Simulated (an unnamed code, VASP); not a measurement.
**MgCr2S4 in two plane-wave programs**

One calculation is typed for both programs; each brings its own data sets and cutoff. How far apart do they land? The structure shown is the end of the VASP relaxation below.

Main program and level: unnamed code; plane waves, with VASP 6.6.1 beside it; single point at LDA and band structure at LDA.

## (1) The starting structure

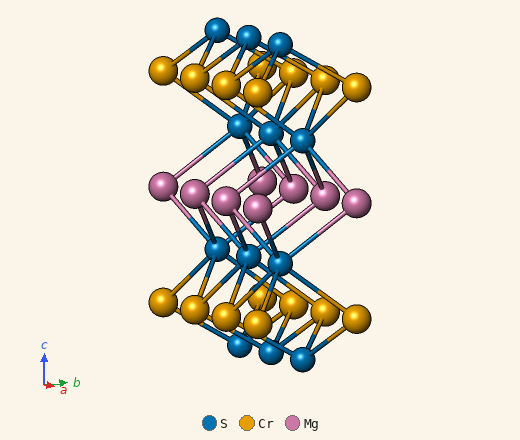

Start, viewed from the side, with the c axis up; sulfur blue, chromium orange, magnesium pink. 3×1×1 cells are drawn. Some periodic images of atoms are drawn too.

The cell holds 7 atoms: 4 S, 2 Cr and 1 Mg. Cell: a = 3.508 Å, b = 3.508 Å, c = 23.658 Å, α = 90.0°, β = 90.0°, γ = 120.0°. It derives from MgCr2S4. As first built, before any earlier steps moved the atoms: kind sheets cut from a layered crystal; sheets 1. Vacuum lies along c.

## (2) VASP: relaxation, LDA

This run makes the geometry at which the two programs are then compared.

Lines of VASP's logs that name or quote its potential files are left out.

Input file INCAR:

```
SYSTEM = MgCr2S4
PREC = Normal
ENCUT = 300
EDIFF = 1E-05
NELM = 120
ISMEAR = 0
SIGMA = 0.05
LREAL = .FALSE.
ALGO = Fast
GGA = CA
NBANDS = 33
ISPIN = 2
MAGMOM = 0 0 0 0 3 3 0
LMAXMIX = 4
LORBIT = 11
LWAVE = .FALSE.
LCHARG = .FALSE.
KPAR = 4
IBRION = 2
NSW = 40
ISIF = 2
EDIFFG = -0.03
POTIM = 0.4
MAXMIX = 40
IDIPOL = 3
LDIPOL = .TRUE.
DIPOL = 0.5 0.5 0.5
```

Input file POSCAR:

```
MgCr2S4
1.0
    3.5081081600      0.0000000000      0.0000000000
   -1.7540540800      3.0381107860      0.0000000000
    0.0000000000      0.0000000000     23.6581088513
S Cr Mg
4 2 1
Direct
    0.6666666670      0.3333333330      0.6829839590
    0.3333333330      0.6666666670      0.5669423620
    0.6666666670      0.3333333330      0.4330576380
    0.3333333330      0.6666666670      0.3170160410
    0.0000000000      0.0000000000      0.6325889180
    0.0000000000      0.0000000000      0.3674110820
    0.0000000000      0.0000000000      0.5000000000
```

Input file KPOINTS:

```
Automatic mesh
0
Gamma
9 9 1
0 0 0
```

PAW data sets: S, Cr and Mg (LDA family, release 64).

Started as:

```console
$ mpirun -np 4 vasp_std
```

Numbers of over 12 decimals in the logs are rounded to 6 here.

Log:

```text
[banner, memory and clock lines left out]
running    4 mpi-ranks, on    1 nodes
 distrk:  each k-point on    1 cores,    4 groups
 distr:  one band on    1 cores,    1 groups

 POSCAR found type information on POSCAR S CrMg
 POSCAR found :  3 types and       7 ions
 LDA part: xc-table for (Slater(with rela. corr.)+CA(PZ))
 , standard interpolation
 POSCAR, INCAR and KPOINTS ok, starting setup
 FFT: planning ... GRIDC
 FFT: planning ... GRID_SOFT
 FFT: planning ... GRID
 WAVECAR not read
 entering main loop
       N       E                     dE             d eps       ncg     rms          rms(c)
DAV:   1     0.255891964593E+03    0.25589E+03   -0.98388E+03  1592   0.627E+02
DAV:   2    -0.328799601778E+01   -0.25918E+03   -0.23998E+03  1632   0.194E+02
DAV:   3    -0.491307492645E+02   -0.45843E+02   -0.43876E+02  2384   0.876E+01
DAV:   4    -0.513914183981E+02   -0.22607E+01   -0.22426E+01  2280   0.247E+01
DAV:   5    -0.514655369156E+02   -0.74119E-01   -0.74041E-01  2336   0.412E+00    0.204E+01
RMM:   6    -0.516893187463E+02   -0.22378E+00   -0.39614E+01  1584   0.522E+01    0.289E+01
RMM:   7    -0.467527616280E+02    0.49366E+01   -0.71847E+00  1587   0.228E+01    0.955E+00
RMM:   8    -0.468533773600E+02   -0.10062E+00   -0.19645E+00  1813   0.440E+00    0.399E+00
RMM:   9    -0.468589770613E+02   -0.55997E-02   -0.32352E-01  1981   0.229E+00    0.160E+00
RMM:  10    -0.468591294055E+02   -0.15234E-03   -0.22881E-02  1804   0.752E-01    0.705E-01
RMM:  11    -0.468571180718E+02    0.20113E-02   -0.10715E-02  1775   0.502E-01    0.306E-01
RMM:  12    -0.468573996535E+02   -0.28158E-03   -0.17625E-03  1936   0.228E-01    0.214E-01
RMM:  13    -0.468576949694E+02   -0.29532E-03   -0.31965E-04  1629   0.114E-01    0.126E-01
RMM:  14    -0.468580840366E+02   -0.38907E-03   -0.23761E-04  1645   0.661E-02    0.781E-02
RMM:  15    -0.468581884636E+02   -0.10443E-03   -0.51300E-05  1393   0.519E-02    0.547E-02
RMM:  16    -0.468584998444E+02   -0.31138E-03   -0.39661E-05  1359   0.282E-02    0.410E-02
RMM:  17    -0.468588640114E+02   -0.36417E-03   -0.47543E-05  1340   0.251E-02    0.208E-02
RMM:  18    -0.468589726492E+02   -0.10864E-03   -0.33204E-05  1268   0.208E-02    0.119E-02
RMM:  19    -0.468590146239E+02   -0.41975E-04   -0.76993E-06  1142   0.161E-02    0.645E-03
RMM:  20    -0.468590418759E+02   -0.27252E-04   -0.27513E-06  1120   0.111E-02    0.345E-03
RMM:  21    -0.468590622214E+02   -0.20345E-04   -0.13518E-06  1099   0.709E-03    0.215E-03
RMM:  22    -0.468590836396E+02   -0.21418E-04   -0.10701E-06  1011   0.547E-03    0.155E-03
RMM:  23    -0.468591010096E+02   -0.17370E-04   -0.12154E-06   956   0.474E-03    0.114E-03
RMM:  24    -0.468591105389E+02   -0.95292E-05   -0.88056E-07   910   0.460E-03
   1 F= -.46859111E+02 E0= -.46859111E+02  d E =-.468591E+02  mag=     6.0000
[... from here on, the cycles between the ionic steps are left out ...]
   2 F= -.46894174E+02 E0= -.46894174E+02  d E =-.350632E-01  mag=     5.9963
   5 F= -.46946541E+02 E0= -.46946541E+02  d E =-.352432E-01  mag=     5.9987
   6 F= -.46964540E+02 E0= -.46964540E+02  d E =-.179989E-01  mag=     6.0015
   7 F= -.46987402E+02 E0= -.46987402E+02  d E =-.408610E-01  mag=     6.0018
   8 F= -.46972115E+02 E0= -.46972115E+02  d E =-.255734E-01  mag=     6.0000
   9 F= -.46991669E+02 E0= -.46991669E+02  d E =-.451272E-01  mag=     6.0001
  10 F= -.46992065E+02 E0= -.46992065E+02  d E =-.395939E-03  mag=     6.0007
  11 F= -.46993214E+02 E0= -.46993214E+02  d E =-.154514E-02  mag=     6.0007
  12 F= -.46993216E+02 E0= -.46993216E+02  d E =-.154761E-02  mag=     6.0005
 curvature:  -1.89 expect dE=-0.253E-03 dE for cont linesearch -0.424E-05
 ZBRENT: accuracy reached
 trial: gam= 0.07516 g(F)=  0.134E-03 g(S)=  0.000E+00 ort =-0.107E-03 (trialstep = 0.261E+01)
 search vector abs. value=  0.146E-03
 bond charge predicted
       N       E                     dE             d eps       ncg     rms          rms(c)
DAV:   1    -0.469930817351E+02    0.12941E-03   -0.41103E-02  1609   0.777E-01    0.123E-01
RMM:   2    -0.469932175989E+02   -0.13586E-03   -0.28570E-03  1781   0.352E-01    0.254E-01
RMM:   3    -0.469932806660E+02   -0.63067E-04   -0.59472E-04  1835   0.118E-01    0.155E-01
RMM:   4    -0.469933025409E+02   -0.21875E-04   -0.80732E-05  1614   0.555E-02    0.406E-02
RMM:   5    -0.469933440100E+02   -0.41469E-04   -0.21782E-05  1235   0.257E-02    0.289E-02
RMM:   6    -0.469933626841E+02   -0.18674E-04   -0.76555E-06  1096   0.166E-02    0.211E-02
RMM:   7    -0.469933671953E+02   -0.45112E-05   -0.18863E-06  1051   0.116E-02
  13 F= -.46993367E+02 E0= -.46993367E+02  d E =-.150999E-03  mag=     6.0002
 trial-energy change:   -0.000151  1 .order   -0.000152   -0.000328    0.000024
 step:   2.4345(harm=  2.4345)  dis= 0.00286  next Energy=   -46.993369 (dE=-0.153E-03)
 reached required accuracy - stopping structural energy minimisation
```

From OUTCAR (step 2):

```text
ion  position               nearest neighbor table
   1  0.667  0.333  0.683-   5 2.35   5 2.35   5 2.35
   2  0.333  0.667  0.567-   5 2.55   5 2.55   5 2.55   7 2.57   7 2.57   7 2.57
   3  0.667  0.333  0.433-   6 2.55   6 2.55   6 2.55   7 2.57   7 2.57   7 2.57
   4  0.333  0.667  0.317-   6 2.35   6 2.35   6 2.35
   5  0.000  0.000  0.633-   1 2.35   1 2.35   1 2.35   2 2.55   2 2.55   2 2.55   7 3.14
   6  0.000  0.000  0.367-   4 2.35   4 2.35   4 2.35   3 2.55   3 2.55   3 2.55   7 3.14
   7  0.000  0.000  0.500-   2 2.57   3 2.57   3 2.57   2 2.57   3 2.57   2 2.57   5 3.14   6 3.14

  LATTYP: Found a hexagonal cell.
 ALAT       =     3.5081081600
 C/A-ratio  =     6.7438367839

 Subroutine GETGRP returns: Found 12 space group operations
 (whereof 12 operations were pure point group operations)

The static configuration has the point symmetry D_3d.

 Found     12 irreducible k-points:

   k-points           NKPTS =     12   k-points in BZ     NKDIM =     12   number of bands    NBANDS=     33

   dimension x,y,z NGX =    16 NGY =   16 NGZ =  100
   dimension x,y,z NGXF=    32 NGYF=   32 NGZF=  200

   ENCUT  =  300.0 eV  22.05 Ry    4.70 a.u.   4.95  4.95 33.41*2*pi/ulx,y,z

   NELECT =      38.0000    total number of electrons

 k-points in reciprocal lattice and weights: Automatic mesh
   0.00000000  0.00000000  0.00000000       0.012
   0.11111111 -0.00000000  0.00000000       0.074
   0.22222222  0.00000000  0.00000000       0.074
   0.33333333  0.00000000  0.00000000       0.074
   0.44444444  0.00000000  0.00000000       0.074
   0.11111111  0.11111111  0.00000000       0.074
   0.22222222  0.11111111  0.00000000       0.148
   0.33333333  0.11111111  0.00000000       0.148
   0.44444444  0.11111111  0.00000000       0.074
   0.22222222  0.22222222  0.00000000       0.074
   0.33333333  0.22222222  0.00000000       0.148
   0.33333333  0.33333333  0.00000000       0.025

 dipolmoment           0.000000      0.000000      0.000000 electrons x Angstroem

 average (electrostatic) potential at core
       1 -92.3810       2 -92.9293       3 -92.9293       4 -92.3810       5 -49.7281
       6 -49.7281       7 -42.5966

 E-fermi :  -0.4745

 spin component 1
 k-point     1 :       0.0000    0.0000    0.0000
  band No.  band energies     occupation
    ...
     18      -1.8647      1.00000
     19      -1.6883      1.00000
     20      -1.6883      1.00000
     21      -0.9746      1.00000
     22      -0.9628      1.00000
     23       1.4947      0.00000
     24       1.4947      0.00000
     25       1.6191      0.00000
     26       1.6192      0.00000
     27       3.3877      0.00000
    ...

 k-point     2 :       0.1111   -0.0000    0.0000
  band No.  band energies     occupation
    ...
     18      -1.6165      1.00000
     19      -1.5587      1.00000
     20      -1.4263      1.00000
     21      -0.7743      1.00000
     22      -0.7284      1.00000
     23       0.9678      0.00000
     24       1.0539      0.00000
     25       1.3479      0.00000
     26       1.4914      0.00000
     27       3.9762      0.00000
    ...

 k-point     3 :       0.2222    0.0000    0.0000
  band No.  band energies     occupation
    ...
     18      -1.4807      1.00000
     19      -1.3845      1.00000
     20      -1.2527      1.00000
     21      -0.8305      1.00000
     22      -0.8012      1.00000
     23       0.3993      0.00000
     24       0.6467      0.00000
     25       1.1023      0.00000
     26       1.2820      0.00000
     27       3.9498      0.00000
    ...

 k-point     4 :       0.3333    0.0000    0.0000
  band No.  band energies     occupation
    ...
     18      -1.6382      1.00000
     19      -1.4302      1.00000
     20      -1.3465      1.00000
     21      -1.1776      1.00000
     22      -0.9549      1.00000
     23       0.2823      0.00000
     24       0.8821      0.00000
     25       0.9250      0.00000
     26       1.1827      0.00000
     27       3.3206      0.00000
    ...

 k-point     5 :       0.4444    0.0000    0.0000
  band No.  band energies     occupation
    ...
     18      -1.6446      1.00000
     19      -1.5185      1.00000
     20      -1.5047      1.00000
     21      -1.2705      1.00000
     22      -1.2231      1.00000
     23       0.2879      0.00000
     24       0.8269      0.00000
     25       0.9894      0.00000
     26       1.1613      0.00000
     27       3.0377      0.00000
    ...

 k-point     6 :       0.1111    0.1111    0.0000
  band No.  band energies     occupation
    ...
     18      -1.5369      1.00000
     19      -1.3861      1.00000
     20      -1.2857      1.00000
     21      -0.7418      1.00000
     22      -0.6934      1.00000
     23       0.5764      0.00000
     24       0.7743      0.00000
     25       1.0459      0.00000
     26       1.0613      0.00000
     27       4.5256      0.00000
    ...

  Total       -3.7186452     -3.7186452     -0.2302750     -0.0000000     -0.0000000      0.0000000
  in kB      -23.6286394    -23.6286394     -1.4631904     -0.0000000     -0.0000000      0.0000000
  external PRESSURE =     -16.2401564 kB  Pullay stress =       0.0000000 kB

  energy-cutoff  :      300.00
  volume of cell :      252.15
      direct lattice vectors                 reciprocal lattice vectors
     3.508108160  0.000000000  0.000000000     0.285053925  0.164575960  0.000000000
    -1.754054080  3.038110786  0.000000000     0.000000000  0.329151921  0.000000000
     0.000000000  0.000000000 23.658108851     0.000000000  0.000000000  0.042268805

 POSITION                                       TOTAL-FORCE (eV/Angst)
 -----------------------------------------------------------------------------------
      1.75405      1.01270     15.94837        -0.000000      0.000000     -0.005400
     -0.00000      2.02541     13.36404         0.000000      0.000000     -0.006049
      1.75405      1.01270     10.29406        -0.000000     -0.000000      0.006049
     -0.00000      2.02541      7.70974         0.000000      0.000000      0.005400
      0.00000      0.00000     14.81985        -0.000000     -0.000000      0.006178
      0.00000      0.00000      8.83826        -0.000000     -0.000000     -0.006178
      0.00000      0.00000     11.82905        -0.000000     -0.000000      0.000000
 -----------------------------------------------------------------------------------
    total drift:                                0.000000     -0.000000      0.000000

  FREE ENERGIE OF THE ION-ELECTRON SYSTEM (eV)
  ---------------------------------------------------
  free  energy   TOTEN  =       -46.9933671953 eV

  energy  without entropy=      -46.9933671953  energy(sigma->0) =      -46.99336720

 reached required accuracy - stopping structural energy minimisation

 vacuum level on the upper side and lower side of the slab         5.292         5.292

 total charge
# of ion       s       p       d       tot
------------------------------------------
    1        1.347   2.358   0.000   3.705
    2        1.318   2.465   0.000   3.784
    3        1.318   2.465   0.000   3.784
    4        1.347   2.358   0.000   3.705
    5        0.397   0.539   4.328   5.263
    6        0.397   0.539   4.328   5.263
    7        0.155   0.160   0.051   0.367
--------------------------------------------------
tot          6.281  10.884   8.707  25.872

 magnetization (x)
# of ion       s       p       d       tot
------------------------------------------
    1       -0.001  -0.064   0.000  -0.065
    2        0.003   0.013   0.000   0.017
    3        0.003   0.013   0.000   0.017
    4       -0.001  -0.064   0.000  -0.065
    5        0.039   0.031   2.771   2.841
    6        0.039   0.031   2.771   2.841
    7        0.001   0.002   0.002   0.004
--------------------------------------------------
tot          0.083  -0.038   5.545   5.590

[... 6 further parts left out ...]
```

CONTCAR:

```
MgCr2S4
   1.00000000000000
     3.5081081599999999    0.0000000000000000    0.0000000000000000
    -1.7540540800000000    3.0381107859999998    0.0000000000000000
     0.0000000000000000    0.0000000000000000   23.6581088512999997
  S               Cr              Mg
     4     2     1
Direct
     0.6666666670000012    0.3333333329999988    0.6741184454282055
     0.3333333329999988    0.6666666670000012    0.5648821918830916
     0.6666666670000012    0.3333333329999988    0.4351178081169084
     0.3333333329999988    0.6666666670000012    0.3258815545717945
     0.0000000000000000    0.0000000000000000    0.6264173434014797
     0.0000000000000000    0.0000000000000000    0.3735826565985204
     0.0000000000000000    0.0000000000000000    0.5000000000000000
```

(Continued in part 2 of 3.)

[Lines on the potential files, build, host, timing and source positions are cut from VASP's logs without a mark.]

[Logs are printed without paths, hosts, clocks, repeated set-up lines and the standing remarks that a program may print on its own settings, such as how far it seeks lower states.]

[Hosts, paths, dates, database ids (printed as entryN), source tags and the programs' standing remarks are cut or masked in the printed files.]
